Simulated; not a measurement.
# Bands of BaTiO₃ along high-symmetry lines

BaTiO₃, cubic, space group Pm3̄m (No. 221), a = 3.935 Å. These bands were computed with LDA (a plane-wave cutoff of 420 eV and 6 × 6 × 6 k-points). Dots are the computed points. Zero is the top of the valence band.

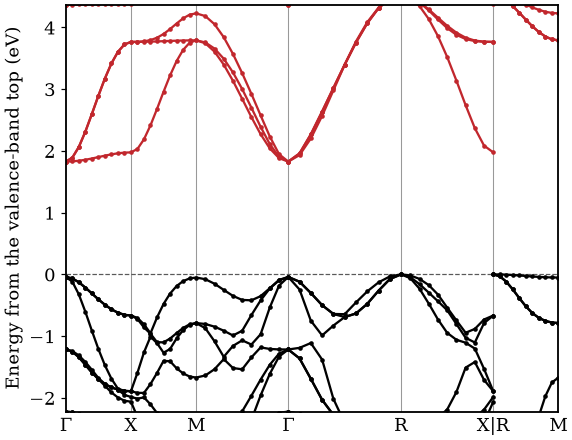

Along this path the valence-band top lies at R and the conduction-band bottom at Γ. The gap between them is 1.83 eV and indirect; the smallest vertical gap is 1.87 eV, at Γ. LDA as a rule gives too small a gap, so the measured one is probably larger. Spin–orbit coupling isn't included.

| point | highest filled (eV) | lowest empty (eV) | difference (eV) |
| --- | --- | --- | --- |
| Γ | −0.04 | 1.83 | 1.87 |
| X | −0.67 | 1.98 | 2.64 |
| M | −0.05 | 3.79 | 3.84 |
| R | 0.00 | 4.52 | 4.52 |

Some of these levels lie outside the frame of the plot.

The run (SCF and bands, LDA, BaTiO3, 5 atoms, k-mesh 6×6×6, cutoff 420 eV) took 13 s on 1 × NVIDIA H100 80GB HBM3 (shared by up to 6 runs) with 3 threads of AMD EPYC 7R13 (Zen 3), shared host.
